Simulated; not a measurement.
# H2 on HfO2 (111), part 3 of 4

The task, for HfO2: adsorb H2 from several starts and take the binding apart.

DFT PBE+D3(BJ), scalar-relativistic, plane waves, PAW. Earlier steps stand in the parts before.

## (4) The lowest end once more, with its density

The input, input.yaml:

```yaml
crystal:
  lattice:
    - [7.1741418864, 0.0, 0.0]
    - [-3.5870709432, 6.212989124, 0.0]
    - [0.0, 0.0, 28.2328632194]
  atoms:
    - { symbol: O, position: [0.5, 0.5, 0.2833577288] }
    - { symbol: O, position: [0.5, 0.0, 0.2833577288] }
    - { symbol: O, position: [0.0, 0.5, 0.2833577288] }
    - { symbol: O, position: [0.0, 0.0, 0.2833577288] }
    - { symbol: Hf, position: [0.3333333333, 0.1666666667, 0.3092923209] }
    - { symbol: Hf, position: [0.3333333333, 0.6666666667, 0.3092923209] }
    - { symbol: Hf, position: [0.8333333333, 0.1666666667, 0.3092923209] }
    - { symbol: Hf, position: [0.8333333333, 0.6666666667, 0.3092923209] }
    - { symbol: O, position: [0.6666666667, 0.3333333333, 0.335226913] }
    - { symbol: O, position: [0.6666666667, 0.8333333333, 0.335226913] }
    - { symbol: O, position: [0.1666666667, 0.3333333333, 0.335226913] }
    - { symbol: O, position: [0.1666666667, 0.8333333333, 0.335226913] }
    - { symbol: O, position: [0.8333333333, 0.6666666667, 0.387096097] }
    - { symbol: O, position: [0.8333333333, 0.1666666667, 0.387096097] }
    - { symbol: O, position: [0.3333333333, 0.6666666667, 0.387096097] }
    - { symbol: O, position: [0.3333333333, 0.1666666667, 0.387096097] }
    - { symbol: Hf, position: [0.6666666667, 0.3333333333, 0.4130306891] }
    - { symbol: Hf, position: [0.6666666667, 0.8333333333, 0.4130306891] }
    - { symbol: Hf, position: [0.1666666667, 0.3333333333, 0.4130306891] }
    - { symbol: Hf, position: [0.1666666667, 0.8333333333, 0.4130306891] }
    - { symbol: O, position: [0.0, 0.5, 0.4389652811] }
    - { symbol: O, position: [0.0, 0.0, 0.4389652811] }
    - { symbol: O, position: [0.5, 0.5, 0.4389652811] }
    - { symbol: O, position: [0.5, 0.0, 0.4389652811] }
    - { symbol: O, position: [0.1682276949, 0.8440212216, 0.4907675496] }
    - { symbol: O, position: [0.1589437365, 0.3204064752, 0.4868675752] }
    - { symbol: O, position: [0.6819358862, 0.8715529074, 0.4932429586] }
    - { symbol: O, position: [0.6721638036, 0.3113152628, 0.4935433429] }
    - { symbol: Hf, position: [-0.0009064197, 0.5055081251, 0.5177608266] }
    - { symbol: Hf, position: [0.0024398426, 0.0053230087, 0.5128290733] }
    - { symbol: Hf, position: [0.496269195, 0.4972965143, 0.5190407266] }
    - { symbol: Hf, position: [0.4764023837, -0.0119861798, 0.5169015292] }
    - { symbol: O, position: [0.3245916309, 0.65153467, 0.532905888] }
    - { symbol: O, position: [0.3325253775, 0.1775189053, 0.5463911133] }
    - { symbol: O, position: [0.8284255808, 0.6661622854, 0.5379358026] }
    - { symbol: O, position: [0.9327865975, 0.2125072967, 0.5572327897] }
    - { symbol: O, position: [0.03591916, 0.5776647362, 0.6039770417] }
    - { symbol: O, position: [0.1936580463, 0.0027365392, 0.6282905456] }
    - { symbol: O, position: [0.5136429195, 0.5881152741, 0.601539185] }
    - { symbol: O, position: [0.5604546518, -0.0188366391, 0.5904319125] }
    - { symbol: H, position: [1.0833567581, 0.7290071566, 0.6130451437] }
    - { symbol: H, position: [1.1285658718, 0.0673669295, 0.6473264421] }
    - { symbol: H, position: [0.5353070809, 0.7396586915, 0.6000527962] }
    - { symbol: H, position: [0.4914314151, 0.0225427834, 0.6145953103] }
    - { symbol: H, position: [0.1557811743, 0.555919435, 0.611957086] }
    - { symbol: H, position: [0.251099633, 0.0951938324, 0.5984955868] }
    - { symbol: H, position: [0.6466055552, 0.602998619, 0.614182446] }
    - { symbol: H, position: [0.8079309937, 0.1445456744, 0.5797706447] }
    - { symbol: H, position: [0.7422192208, 0.3853832073, 0.6658704656] }
    - { symbol: H, position: [0.6416021817, 0.3425263688, 0.6807134186] }
basis:
  ecutwfc: 420
kpoints:
  mp_grid: { grid: [3, 3, 1] }
hamiltonian:
  xc: pbe
  dispersion: d3bj
scf:
  occupations: { method: gaussian, width: 0.05 }
output:
  forces: true
  eigenvalues: true
  write_density: true
  volumetric_format: npy
efield:
  axis: 3
  dipole_correction: true
  ramp_width: 0.04
```

The run is started by

```sh
dft run input.yaml --threads 8 --pin off --max-ram 20480MiB --backend cpu --events-out ev --progress --plain --runs-dir out
```

The log of the run:

```text
Warning: RAYON_NUM_THREADS=8 ignored (pool sized by the plan → 8); use --threads N
Engine: dft, x86_64-unknown-linux-gnu
Pseudopotentials: kind: paw
Pseudopotential: O, paw, valence charge 6, recommended cutoff 420 eV (normal), O.paw
Pseudopotential: Hf, paw, valence charge 26, recommended cutoff 420 eV (normal), Hf.paw
Pseudopotential: H, paw, valence charge 1, recommended cutoff 420 eV (normal), H.paw
Functional definition: PBE
  parameter kappa = 0.804
  parameter beta = 0.06672455060314922
  exchange = pbe_x(kappa = kappa, mu = beta*pi^2/3)
  correlation = pbe_c(beta = beta)
Crystal: 50 atoms, lattice volume = 1258.420 Å³
Basis set: ecut = 420 eV, 24461 PW (Γ), exchange–correlation on 96×96×384 points (8 copies of the dense FFT grid, shifted against one another)
Bands: 295, of which v1, the nominal top of the filled ones, is band 245 counted from 1 (244 counted from 0)
Symmetry: 1 space group operations
Space group: P1 (ITA 1), of the structure as read, at distance tolerance 1.1e-4 Å
k-points: 5 of 9 (time reversal used)
Non-local potential: O, projectors of the file, l = 0: 2, l = 1: 2, l = 2: 1
Non-local potential: Hf, projectors of the file, l = 0: 3, l = 1: 2, l = 2: 2, l = 3: 3
Non-local potential: H, projectors of the file, l = 0: 2, l = 1: 1
PAW form: soft (Blöchl's): semilocal exchange-correlation on the pseudo side does not see the compensation charge
PAW one-centre angular grid: O, 110 points (default); XC on 64 Gauss nodes
PAW one-centre angular grid: Hf, 590 points (default); XC on 64 Gauss nodes
PAW one-centre angular grid: H, 110 points (default); XC on 64 Gauss nodes
Initial density: superposition of atomic densities (neutral atoms: chi_scale 0, normalization atom), corrected by the library's trained network
Initial wavefunctions: pseudopotential atomic-orbital guess
Functional: x = pbe(κ = 0.804, μ = 0.2195149727645171), c = pbe(β = 0.06672455060314922)
SCF iter   1: F=—  HF=-204770.483557 eV  |F-HF|=—  |Δ(HF+E_count)|=         —  Δρ=2.65e-3  dr2=1.37e-1  ethr=1.77e-3  p=0.092 e·Å  D=1.32e-2 V/Å  ΔV_dip=-0.37 eV  dr2_dipole=2.17e-3  V_vac-E_F(+/−)=3.99/4.36 eV  ⟨swp⟩=5.8  Hψ=5698  notcnv=0  defer=59
efield: sawtooth ramp at fractional position 0.9620 (placed from the atoms, in the widest stretch of the axis that holds none; the zero of the levels goes with the place), width 0.0400; the density the first Hamiltonian is built on has a dipole p = 0.092 e·Å; the dipole correction subtracts the counter field D = 1.32e-2 V/Å, which shifts the + side's vacuum level by -0.37 eV against the − side's; the planar-averaged density in the ramp window peaks in size at 1.7e-5 e/Å³
preconditioner: auto → Resta (q_TF=auto, 2.331 Å⁻¹)  ε∞=2.7  [insulator: Δε(μ)=4.175 eV  Ē_g=17.421 eV  σ=0.050 eV  W_gap=1.00  n_scr=278 (ndim 8)  ℏωp=22.6 eV  f_vac=0.598  D(μ)=0.00/eV (n_scr^D=0)  ε∞_Penn≈2.7  vacuum switching on, ρ_ref=2.2e-2 e/Å³]
SCF iter   2: F=—  HF=-204770.485955 eV  |F-HF|=—  |Δ(HF+E_count)|=   2.40e-3  Δρ=1.62e-3  dr2=2.83e-2  ethr=2.79e-5  p=0.160 e·Å  D=2.29e-2 V/Å  ΔV_dip=-0.65 eV  dr2_dipole=8.65e-4  V_vac-E_F(+/−)=3.70/4.35 eV  ⟨swp⟩=3.0  Hψ=2935  notcnv=0  defer=209
SCF iter   3: F=—  HF=-204770.482462 eV  |F-HF|=—  |Δ(HF+E_count)|=   3.49e-3  Δρ=7.20e-4  dr2=7.77e-3  ethr=5.77e-6  p=0.197 e·Å  D=2.84e-2 V/Å  ΔV_dip=-0.80 eV  dr2_dipole=2.44e-4  V_vac-E_F(+/−)=3.56/4.36 eV  ⟨swp⟩=3.0  Hψ=2275  notcnv=0  defer=209
SCF iter   4: F=—  HF=-204770.481853 eV  |F-HF|=—  |Δ(HF+E_count)|=   6.09e-4  Δρ=2.65e-4  dr2=7.63e-4  ethr=1.59e-6  p=0.231 e·Å  D=3.32e-2 V/Å  ΔV_dip=-0.94 eV  dr2_dipole=1.05e-5  V_vac-E_F(+/−)=3.43/4.37 eV  ⟨swp⟩=3.0  Hψ=2310  notcnv=0  defer=209
SCF iter   5: F=—  HF=-204770.481965 eV  |F-HF|=—  |Δ(HF+E_count)|=   1.12e-4  Δρ=1.40e-4  dr2=2.08e-4  ethr=1.56e-7  p=0.231 e·Å  D=3.32e-2 V/Å  ΔV_dip=-0.94 eV  dr2_dipole=6.78e-7  V_vac-E_F(+/−)=3.42/4.36 eV  ⟨swp⟩=3.0  Hψ=2285  notcnv=0  defer=209
SCF iter   6: F=—  HF=-204770.481964 eV  |F-HF|=—  |Δ(HF+E_count)|=   9.63e-7  Δρ=3.96e-5  dr2=1.78e-5  ethr=4.24e-8  p=0.231 e·Å  D=3.33e-2 V/Å  ΔV_dip=-0.94 eV  dr2_dipole=2.67e-10  V_vac-E_F(+/−)=3.42/4.36 eV  ⟨swp⟩=2.2  Hψ=2236  notcnv=0  defer=209
SCF iter   7: F=—  HF=-204770.483170 eV  |F-HF|=—  |Δ(HF+E_count)|=   1.21e-3  Δρ=1.67e-5  dr2=2.72e-6  ethr=3.62e-9  p=0.231 e·Å  D=3.33e-2 V/Å  ΔV_dip=-0.94 eV  dr2_dipole=7.86e-9  V_vac-E_F(+/−)=3.42/4.36 eV  ⟨swp⟩=3.0  Hψ=2806  notcnv=0  defer=210
SCF iter   8: F=—  HF=-204770.483172 eV  |F-HF|=—  |Δ(HF+E_count)|=   2.40e-6  Δρ=6.33e-6  dr2=4.56e-7  ethr=5.56e-10  p=0.231 e·Å  D=3.33e-2 V/Å  ΔV_dip=-0.94 eV  dr2_dipole=1.44e-8  V_vac-E_F(+/−)=3.42/4.36 eV  ⟨swp⟩=2.0  Hψ=2240  notcnv=0  defer=210
SCF iter   9: F=-204770.483173 eV  HF=-204770.483173 eV  |F-HF|=5.36e-9  |Δ(HF+E_count)|=   4.16e-7  Δρ=2.47e-6  dr2=6.72e-8  ethr=2.04e-11  p=0.231 e·Å  D=3.32e-2 V/Å  ΔV_dip=-0.94 eV  dr2_dipole=1.04e-10  V_vac-E_F(+/−)=3.42/4.36 eV  ⟨swp⟩=17.4  Hψ=8409  notcnv=0
SCF 1 converged in 9 iterations: F = -204770.483173 eV  dr2 = 6.72e-8
SCF converged after 9 iterations
Free energy (F): -204770.483173 eV
Harris-Foulkes:  -204770.483173 eV  (|F-HF|=5.36e-9)
Internal energy: -204770.483173 eV  (E = F + TS)
E sigma→0 (E₀):  -204770.483173 eV
Fermi energy:    3.351674 eV
Dipole field:    D = 0.033243 V/Å  (p = 0.231188 e·Å, saw-weighted, corrected)
Work function:   Φ+ = 3.4216 eV   Φ− = 4.3602 eV
Levels:          The Fermi level and band energies are counted from a zero that moves with the ramp; work functions are not
--- Per-component energies (eV) ---
  E_band       = -6198.863661
  E_kinetic    = 10075.941237
  E_local      = -1079822.940722  (includes V_loc(G=0)·N_el)
  E_nonlocal   = -13559.905546
  E_hartree    = 533451.246650
  E_xc         = -5747.336834
  E_vxc        = -5935.489249  (∫ρ·V_xc dr)
  E_paw        = -87548.801379  (= ΣΔE_a)
  E_vpaw       = 16115.511351  (= ΣTr[D̂ρ^β])
  E_aug_tail   = 0.057435  (compensation charges beyond the density's cutoff)
  E_efield     = 0.003843  (sawtooth field / dipole correction)
  E_vefield    = 25.413959  (∫n·V_field dr)
  E_ewald      = 438388.575541
  E_disp       = -7.323398  (pairwise vdW)
  E_smearing   = -0.000000  (= −TS)
  E_closure    = -0.000000  (closes the sum)
  Σ components = -204770.483173   (vs F -204770.483173, Δ=0.00e0)
--- Forces (eV/Å), atoms counted from 1 ---
  atom   1  O      0.03649393     0.02133875    -0.69294307
  atom   2  O      0.00575633     0.00348873    -0.69596930
  atom   3  O     -0.03501721     0.01456895    -0.69493643
  atom   4  O     -0.00527710    -0.03818048    -0.69697723
  atom   5  Hf    -0.09016681     0.03100308     0.94100390
  atom   6  Hf    -0.02026627    -0.09486825     0.95206480
  atom   7  Hf     0.08873104     0.05395412     0.94038242
  atom   8  Hf     0.01888777     0.00911950     0.89958525
  atom   9  O      0.01010843    -0.00571500     0.50769276
  atom  10  O      0.00699041     0.01948682     0.51092336
  atom  11  O     -0.00078849    -0.01797225     0.05497939
  atom  12  O     -0.00861371     0.00790802     0.42846592
  atom  13  O     -0.05345573     0.01591348    -0.45752032
  atom  14  O      0.00047604    -0.03075823    -0.42399861
  atom  15  O      0.06428308    -0.02494144    -0.43601532
  atom  16  O     -0.02470469     0.04916183    -0.40780579
  atom  17  Hf     0.25610457    -0.30722970     0.02729130
  atom  18  Hf    -0.34710229     0.28302990    -0.07652775
  atom  19  Hf    -0.15554484     0.16242548    -0.23346013
  atom  20  Hf     0.33348398    -0.04193128    -0.64213584
  atom  21  O     -0.33665350     0.60217029     0.39462343
  atom  22  O      0.11508184    -0.83261970    -0.72301739
  atom  23  O      0.65854241     0.53592684     1.12426598
  atom  24  O     -0.51624421    -0.41685117    -0.61409938
  atom  25  O     -0.00110259     0.00135498    -0.00800239
  atom  26  O     -0.00075235    -0.00610124    -0.00643361
  atom  27  O      0.00495509     0.00404807    -0.00836056
  atom  28  O      0.00212433     0.00148830    -0.00132904
  atom  29  Hf     0.00919638    -0.00269016     0.01248155
  atom  30  Hf    -0.01393575     0.01178922     0.01133788
  atom  31  Hf    -0.00064214    -0.00219627    -0.00047031
  atom  32  Hf     0.00099723    -0.00368006     0.00845571
  atom  33  O      0.00598129     0.00707283    -0.00010961
  atom  34  O      0.01145443    -0.00297556    -0.00355675
  atom  35  O     -0.00205428    -0.01026968    -0.00051733
  atom  36  O      0.00419210     0.01199793     0.00396534
  atom  37  O     -0.02352362    -0.00599965    -0.00849457
  atom  38  O     -0.01748742     0.00743852    -0.00560148
  atom  39  O     -0.00379436     0.00071152     0.00185265
  atom  40  O     -0.00028415    -0.00639199     0.03969845
  atom  41  H      0.00001336     0.00638709    -0.00024096
  atom  42  H      0.00656876    -0.00093546    -0.00980342
  atom  43  H     -0.00556102     0.00445741     0.00016376
  atom  44  H     -0.01472814    -0.00104769    -0.01760510
  atom  45  H      0.02392953    -0.00140248     0.00657849
  atom  46  H      0.01482454    -0.00495944     0.01749755
  atom  47  H      0.00397437     0.00049227     0.00016655
  atom  48  H     -0.00179030    -0.00206564    -0.00957637
  atom  49  H     -0.02094121    -0.01432478     0.01476738
  atom  50  H      0.01724965     0.00934671    -0.02293317
  max |Σ_I F_I| component: 1.97e-4 eV/Å
--- Band table (eV; the first three rows and the last of 5) ---
  k-point 0: bands = ["-59.7285", "-59.7126", "-59.6649", "-59.6474", "-59.6465", "-59.6360", "-59.6314", "-59.6299", "-59.5098", "-59.4542", "-59.3159", "-59.3057", "-28.6527", "-28.6361", "-28.6136", "-28.5777", "-28.5294", "-28.5209", "-28.4768", "-28.4550", "-28.4251", "-28.4090", "-28.4014", "-28.3886", "-28.3831", "-28.3818", "-28.3497", "-28.3357", "-28.3316", "-28.3140", "-28.2990", "-28.2855", "-28.2343", "-28.1914", "-28.1775", "-28.1733", "-28.1710", "-28.1553", "-28.1496", "-28.1423", "-28.1121", "-28.1101", "-28.1076", "-28.0928", "-28.0456", "-27.9932", "-27.9547", "-27.9441", "-18.6590", "-18.5050", "-18.1902", "-17.1594", "-16.8612", "-16.3183", "-16.1013", "-16.0282", "-15.9849", "-15.8997", "-15.8566", "-15.6658", "-15.5031", "-15.4413", "-15.4100", "-15.3851", "-15.3150", "-15.2390", "-15.2078", "-15.0823", "-14.9449", "-14.7826", "-14.6417", "-14.4667", "-14.4426", "-14.4423", "-14.4330", "-14.1873", "-9.6192", "-9.6122", "-9.6088", "-9.6049", "-9.6039", "-9.5989", "-9.5961", "-9.5918", "-9.5879", "-9.5862", "-9.5829", "-9.5783", "-9.5776", "-9.5759", "-9.5710", "-9.5695", "-9.5682", "-9.5678", "-9.5659", "-9.5611", "-9.5591", "-9.5566", "-9.5552", "-9.5549", "-9.5523", "-9.5521", "-9.5510", "-9.5501", "-9.5462", "-9.5401", "-9.5391", "-9.5380", "-9.5348", "-9.5340", "-9.5309", "-9.5294", "-9.5268", "-9.5261", "-9.5241", "-9.5207", "-9.5197", "-9.5176", "-9.5059", "-9.5056", "-9.5054", "-9.4994", "-9.4910", "-9.4841", "-9.4839", "-9.4753", "-9.4742", "-9.4701", "-9.4649", "-9.4639", "-9.4490", "-9.4235", "-9.4225", "-9.3883", "-9.3835", "-9.3743", "-9.3674", "-9.3495", "-9.3341", "-9.3229", "-9.3183", "-9.3110", "-9.3097", "-9.2942", "-9.2926", "-9.2535", "-9.2035", "-9.2010", "-9.1915", "-9.1877", "-9.1792", "-9.1759", "-9.1688", "-9.1670", "-9.1551", "-9.1494", "-9.1479", "-9.1397", "-9.1262", "-9.0798", "-6.6747", "-6.3166", "-6.2205", "-5.2080", "-4.6485", "-4.6022", "-4.4513", "-3.8611", "-3.7686", "-3.7394", "-3.6998", "-3.6037", "-3.4646", "-3.3380", "-3.2711", "-3.2534", "-3.1968", "-3.0902", "-3.0317", "-2.8972", "-2.8268", "-2.8213", "-2.7587", "-2.7390", "-2.7070", "-2.6664", "-2.5760", "-2.5059", "-2.3735", "-2.3470", "-2.3016", "-2.2773", "-2.2416", "-2.1934", "-2.0864", "-2.0298", "-1.9088", "-1.8787", "-1.5017", "-1.3330", "-1.3304", "-1.2031", "-1.1695", "-1.0417", "-0.8755", "-0.8289", "-0.7725", "-0.7105", "-0.5955", "-0.5943", "-0.5941", "-0.5828", "-0.5183", "-0.4752", "-0.4559", "-0.4232", "-0.3595", "-0.2855", "-0.2424", "-0.2234", "-0.2034", "-0.1995", "-0.1686", "-0.1178", "-0.0878", "-0.0805", "-0.0350", "0.0710", "0.1020", "0.1815", "0.2488", "0.3254", "0.3488", "0.3871", "0.4649", "0.5818", "0.6142", "0.6950", "0.7813", "0.8335", "0.8893", "1.0122", "1.1946", "1.2638", "1.2826", "5.4207", "5.4672", "5.5190", "5.6118", "5.6612", "5.6782", "5.8479", "5.9211", "5.9337", "5.9477", "5.9639", "5.9866", "6.0350", "6.0455", "6.1270", "6.1383", "6.2539", "6.2958", "6.3058", "6.4665", "6.6014", "6.6441", "6.6671", "6.7514", "6.8093", "6.8596", "6.9107", "6.9618", "6.9849", "7.0043", "7.2965", "7.5635", "7.6454", "7.7906", "7.9253", "8.0723", "8.1724", "8.3065", "8.3765", "8.3927", "8.4752", "8.5132", "8.5394", "8.6145", "8.6396", "8.7099", "8.7273", "8.7872", "8.9235", "8.9329"]
[... 3 lines left out ...]
```

Run time: 43 s. Hardware: 8 threads of Intel Xeon Platinum 8259CL at 2.50GHz (Skylake/Cascade Lake), shared host; peak memory 7.3 GiB.

Read from this run: gap on the mesh 4.14 eV; ionisation potential 5.49 eV (top face), 6.43 eV (bottom face); electron affinity 1.35 eV (top face), 2.29 eV (bottom face); dipole along +c 0.231 e·Å per cell.

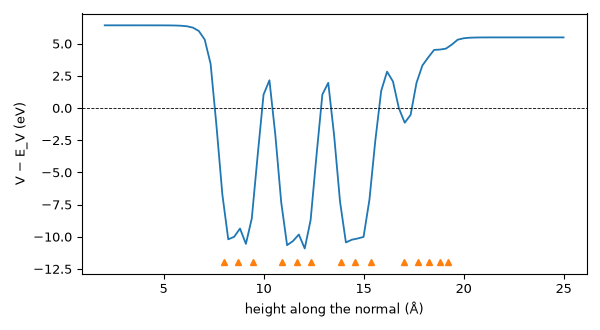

Plane-averaged electrostatic potential energy of an electron across the slab, counted from the valence-band top; triangles mark the atomic planes. The flat parts are the vacuum levels.

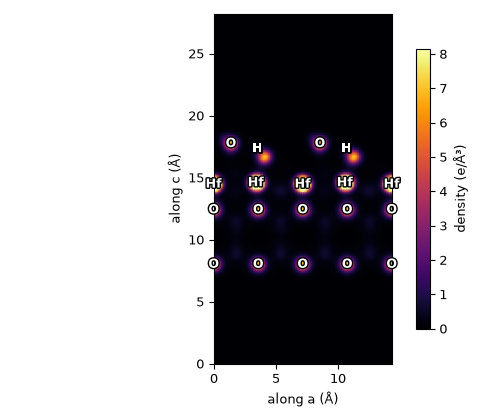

Density in a lattice plane of the grid's cell (edges 7.17 and 28.23 Å, at 0.003 of the third edge), which holds O and Hf and H. Only atoms in the plane are labelled; the density scale stops at 8.16 e/Å³. It is the smooth density of the valence electrons, not physical close to the nuclei.

(Continued in part 4 of 4.)
